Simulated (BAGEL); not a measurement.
**A workflow on C3H6O (propylene oxide)**

Aim: a single-point energy (HF/6-31G**), then the energy (CASSCF(2,2)/6-31G**) of C3H6O (propylene oxide). 

The calculation is run with BAGEL 1.2.2.

4 further runs of the same task are left out: 3 that didn't finish, 1 set aside as unsound or not needed.

**The experiment to reproduce.**

From NIST CCCBDB, for the gas: dipole moment 2.01 D.

The results are compared with them further down.

### 1 The structure to begin with

C3H6O has 10 atoms, charge 0, and is taken as a singlet. SMILES: `CC1CO1`. Geometry: relaxed at PBE0-D4/def2-TZVP.

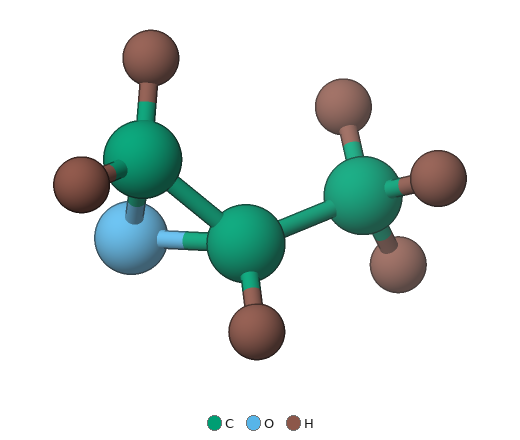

The structure, seen from a chosen angle (carbon teal, oxygen blue, hydrogen brown).

### 2 A single-point energy at HF/6-31G(d,p) (density fitting with tzvpp-jkfit, Cartesian functions) (run 1)

File input.json:

```json
{ "bagel": [

{
  "title": "molecule",
  "basis": "6-31gss.json",
  "df_basis": "tzvpp-jkfit",
  "angstrom": true,
  "cartesian": true,
  "geometry": [
    { "atom": "C", "xyz": [    0.210800,    0.403200,   -1.162600 ] },
    { "atom": "C", "xyz": [    0.448800,   -0.233800,    0.169000 ] },
    { "atom": "C", "xyz": [   -0.546800,   -0.202400,    1.234900 ] },
    { "atom": "O", "xyz": [   -0.330600,   -1.380700,    0.475800 ] },
    { "atom": "H", "xyz": [   -0.858600,    0.462700,   -1.372600 ] },
    { "atom": "H", "xyz": [    0.629100,    1.412900,   -1.185300 ] },
    { "atom": "H", "xyz": [    0.685000,   -0.176600,   -1.958300 ] },
    { "atom": "H", "xyz": [    1.492600,   -0.328400,    0.468200 ] },
    { "atom": "H", "xyz": [   -1.496300,    0.297800,    1.056000 ] },
    { "atom": "H", "xyz": [   -0.234000,   -0.254600,    2.274900 ] }
  ]
},
{ "title": "hf" },
{ "title": "print", "file": "orbitals.molden", "orbitals": true }

]}
```

The basis set 6-31G** is read from a file made from the Basis Set Exchange's data (not shown).

The run is started by

```
BAGEL_NUM_THREADS=1 BAGEL input.json > input.out
```

Log:

```text
* using 1 threads per process

  ===============================================================
  ===============================================================

  Cartesian basis functions are used
  *** Geometry ***

  { "atom" : "C", "xyz" : [      0.398354,      0.761938,     -2.196996 ] },
  { "atom" : "C", "xyz" : [      0.848109,     -0.441818,      0.319364 ] },
  { "atom" : "C", "xyz" : [     -1.033302,     -0.382481,      2.333623 ] },
  { "atom" : "O", "xyz" : [     -0.624743,     -2.609145,      0.899132 ] },
  { "atom" : "H", "xyz" : [     -1.622519,      0.874376,     -2.593838 ] },
  { "atom" : "H", "xyz" : [      1.188827,      2.669994,     -2.239892 ] },
  { "atom" : "H", "xyz" : [      1.294462,     -0.333726,     -3.700651 ] },
  { "atom" : "H", "xyz" : [      2.820605,     -0.620586,      0.884770 ] },
  { "atom" : "H", "xyz" : [     -2.827597,      0.562760,      1.995551 ] },
  { "atom" : "H", "xyz" : [     -0.442196,     -0.481124,      4.298938 ] },

  Number of auxiliary basis functions:      480

  Since a DF basis is specified, we compute 2- and 3-index integrals:
    o Being stored without compression. Storage requirement is 0.031 GB

  Number of basis functions:       90
  Number of electrons      :       32

    * METHOD: MOLECULE                             0.23

  *** RHF ***

  === Nuclear Repulsion ===
   125.3914820886

      * DIIS with orbital gradients will be used.

  === RHF iteration (6-31gss.json) ===
      0       -154.08802346          0.13279775           0.06
      1       -135.40584495          0.15363345           0.06
      2       -178.29037982          0.10465708           0.05
      3       -190.54307191          0.05122999           0.05
      4       -191.63705967          0.02130515           0.05
      5       -191.78804308          0.01491957           0.06
      6       -191.88223580          0.00755999           0.05
      7       -191.91625381          0.00185185           0.05
      8       -191.91855727          0.00056727           0.05
      9       -191.91876519          0.00013862           0.05
     10       -191.91878997          0.00003799           0.05
     11       -191.91879214          0.00001179           0.05
     12       -191.91879232          0.00000409           0.05
     13       -191.91879234          0.00000128           0.05
     14       -191.91879234          0.00000054           0.06
     15       -191.91879234          0.00000026           0.05
     16       -191.91879234          0.00000007           0.05
     17       -191.91879234          0.00000002           0.06
     18       -191.91879234          0.00000001           0.06
    * SCF iteration converged.

    * Permanent dipole moment:
           (   -0.224331,    -0.891666,    -0.082762) a.u.

    * METHOD: HF                                   1.06

    * METHOD: PRINT                                0.02

  ===============================================================
```

Wall time 1.4 s (1 thread of Arm Neoverse V1, shared host); peak memory 0.096 GiB.

### 3 A single-point energy at CASSCF(2,2)/6-31G(d,p) (density fitting with tzvpp-jkfit, Cartesian functions, 2 states averaged) (run 2)

File job.json:

```json
{ "bagel" : [

{
  "title" : "molecule",
  "basis" : "6-31gss.json",
  "df_basis" : "tzvpp-jkfit",
  "angstrom" : "true",
  "cartesian" : "true",
  "geometry" : [
    { "atom" : "C", "xyz" : [       0.210800,       0.403200,      -1.162600 ] },
    { "atom" : "C", "xyz" : [       0.448800,      -0.233800,       0.169000 ] },
    { "atom" : "C", "xyz" : [      -0.546800,      -0.202400,       1.234900 ] },
    { "atom" : "O", "xyz" : [      -0.330600,      -1.380700,       0.475800 ] },
    { "atom" : "H", "xyz" : [      -0.858600,       0.462700,      -1.372600 ] },
    { "atom" : "H", "xyz" : [       0.629100,       1.412900,      -1.185300 ] },
    { "atom" : "H", "xyz" : [       0.685000,      -0.176600,      -1.958300 ] },
    { "atom" : "H", "xyz" : [       1.492600,      -0.328400,       0.468200 ] },
    { "atom" : "H", "xyz" : [      -1.496300,       0.297800,       1.056000 ] },
    { "atom" : "H", "xyz" : [      -0.234000,      -0.254600,       2.274900 ] }
  ]
},

{ "title" : "hf", "charge" : 0 },

{
  "title" : "casscf",
  "nstate" : 2,
  "nact" : 2,
  "nclosed" : 15,
  "charge" : 0,
  "active" : [8, 18],
  "maxiter" : 200,
  "natocc" : "true",
  "canonical" : "true",
  "maxiter_micro" : 50
},

{ "title" : "print", "file" : "orbitals.molden", "orbitals" : "true" }

]}
```

The basis set 6-31G** is read from a file made from the Basis Set Exchange's data (not shown).

The run is started by

```
BAGEL_NUM_THREADS=1 BAGEL job.json > job.out
```

Log:

```text
* using 1 threads per process

  ===============================================================
  ===============================================================

  Cartesian basis functions are used
  *** Geometry ***

  { "atom" : "C", "xyz" : [      0.398354,      0.761938,     -2.196996 ] },
  { "atom" : "C", "xyz" : [      0.848109,     -0.441818,      0.319364 ] },
  { "atom" : "C", "xyz" : [     -1.033302,     -0.382481,      2.333623 ] },
  { "atom" : "O", "xyz" : [     -0.624743,     -2.609145,      0.899132 ] },
  { "atom" : "H", "xyz" : [     -1.622519,      0.874376,     -2.593838 ] },
  { "atom" : "H", "xyz" : [      1.188827,      2.669994,     -2.239892 ] },
  { "atom" : "H", "xyz" : [      1.294462,     -0.333726,     -3.700651 ] },
  { "atom" : "H", "xyz" : [      2.820605,     -0.620586,      0.884770 ] },
  { "atom" : "H", "xyz" : [     -2.827597,      0.562760,      1.995551 ] },
  { "atom" : "H", "xyz" : [     -0.442196,     -0.481124,      4.298938 ] },

  Number of auxiliary basis functions:      480

  Since a DF basis is specified, we compute 2- and 3-index integrals:
    o Being stored without compression. Storage requirement is 0.031 GB

  Number of basis functions:       90
  Number of electrons      :       32

    * METHOD: MOLECULE                             0.23

  *** RHF ***

  === Nuclear Repulsion ===
   125.3914820886

      * DIIS with orbital gradients will be used.

  === RHF iteration (6-31gss.json) ===
      0       -154.08802346          0.13279775           0.06
      1       -135.40584495          0.15363345           0.05
      2       -178.29037982          0.10465708           0.05
      3       -190.54307191          0.05122999           0.05
      4       -191.63705967          0.02130515           0.05
      5       -191.78804308          0.01491957           0.05
      6       -191.88223580          0.00755999           0.05
      7       -191.91625381          0.00185185           0.05
      8       -191.91855727          0.00056727           0.05
      9       -191.91876519          0.00013862           0.05
     10       -191.91878997          0.00003799           0.05
     11       -191.91879214          0.00001179           0.05
     12       -191.91879232          0.00000409           0.05
     13       -191.91879234          0.00000128           0.05
     14       -191.91879234          0.00000054           0.05
     15       -191.91879234          0.00000026           0.05
     16       -191.91879234          0.00000007           0.05
     17       -191.91879234          0.00000002           0.06
     18       -191.91879234          0.00000001           0.06
    * SCF iteration converged.

    * Permanent dipole moment:
           (   -0.224331,    -0.891666,    -0.082762) a.u.

    * METHOD: HF                                   1.04

  ---------------------------
      CASSCF calculation
  ---------------------------

    ==== Active orbitals : =====
         Orbital 8
         Orbital 18
    ============================

    * nstate   :      2
    * nclosed  :     15
    * nact     :      2
    * nvirt    :     73
  === CASSCF iteration (6-31gss.json) ===

    * Using the second-order algorithm

      0  0      -191.91892379     5.11e-03      0.02
      0  1      -191.05730152     0.00e+00      0.02

      1  0      -191.91678329     1.37e-03      0.68
      1  1      -191.07165679     0.00e+00      0.68

      2  0      -191.91529556     2.80e-03      0.38
      2  1      -191.10299176     0.00e+00      0.38

      3  0      -191.91361605     4.20e-03      0.38
      3  1      -191.16442958     0.00e+00      0.38

      4  0      -191.91129142     4.80e-03      0.42
      4  1      -191.30249872     0.00e+00      0.42

      5  0      -191.91219886     3.22e-03      0.44
      5  1      -191.44462081     0.00e+00      0.44

      6  0      -191.90811873     3.46e-03      0.43
      6  1      -191.49300071     0.00e+00      0.43

      7  0      -191.90971345     1.14e-03      0.37
      7  1      -191.50145217     0.00e+00      0.37

      8  0      -191.91108681     1.27e-04      0.38
      8  1      -191.50134235     0.00e+00      0.38

      9  0      -191.91119137     3.35e-05      0.39
      9  1      -191.50136062     0.00e+00      0.39

     10  0      -191.91123924     2.22e-06      0.39
     10  1      -191.50131508     0.00e+00      0.39

     11  0      -191.91124220     2.86e-07      0.41
     11  1      -191.50131213     0.00e+00      0.41

     12  0      -191.91124246     3.26e-08      0.41
     12  1      -191.50131188     0.00e+00      0.41

     13  0      -191.91124248     3.81e-09      0.35
     13  1      -191.50131185     0.00e+00      0.35

    * Second-order optimization converged. *

     guess   0:   closed 1.                   open ..
     guess   1:   closed ..                   open 11

  === FCI iteration ===

      0  0      -191.91118528     3.74e-03      0.00
      0  1      -191.50125369     2.88e-03      0.00

      1  0 *    -191.91124248     3.38e-16      0.00
      1  1 *    -191.50131185     3.94e-16      0.00

     * ci vector, state   0, <S^2> = 0.0000
       2.    -0.9999302062

     * ci vector, state   1, <S^2> = 0.0000
       ab     0.7070414693
       ba     0.7070414693

    * METHOD: CASSCF                               5.59

    * METHOD: PRINT                                0.02

  ===============================================================
```

It took 7.2 s on 1 thread of Arm Neoverse V1, shared host; peak memory 0.14 GiB.

### 4 Summary of results

| quantity | value |
| --- | --- |
| run 1, HF/6-31G**: total energy | -191.91879 Eh |
| run 1, HF/6-31G**: dipole moment | 2.35 D |
| run 1, HF/6-31G**: HOMO energy | -11.69 eV |
| run 1, HF/6-31G**: LUMO energy | 6.69 eV |
| run 1, HF/6-31G**: HOMO–LUMO gap | 18.38 eV |
| run 2, CASSCF(2,2)/6-31G**: energy of the lowest of 2 roots | -191.91124 Eh |
| run 2, CASSCF(2,2)/6-31G**: lowest excitation energy within this active space | 11.15 eV |

At HF/6-31G**: Experiment gives 2.01 D for the dipole moment (NIST CCCBDB), so the computed value is 0.34 D (17 %) too high. The orbitals (run 2, CASSCF(2,2)/6-31G**) are averaged over several states, so each root lies above its own optimum (it can stand above Hartree-Fock), and forces and dipoles share that bias. The basis has no diffuse functions, so Rydberg states are missing or pushed up, and the true lowest state may lie lower.
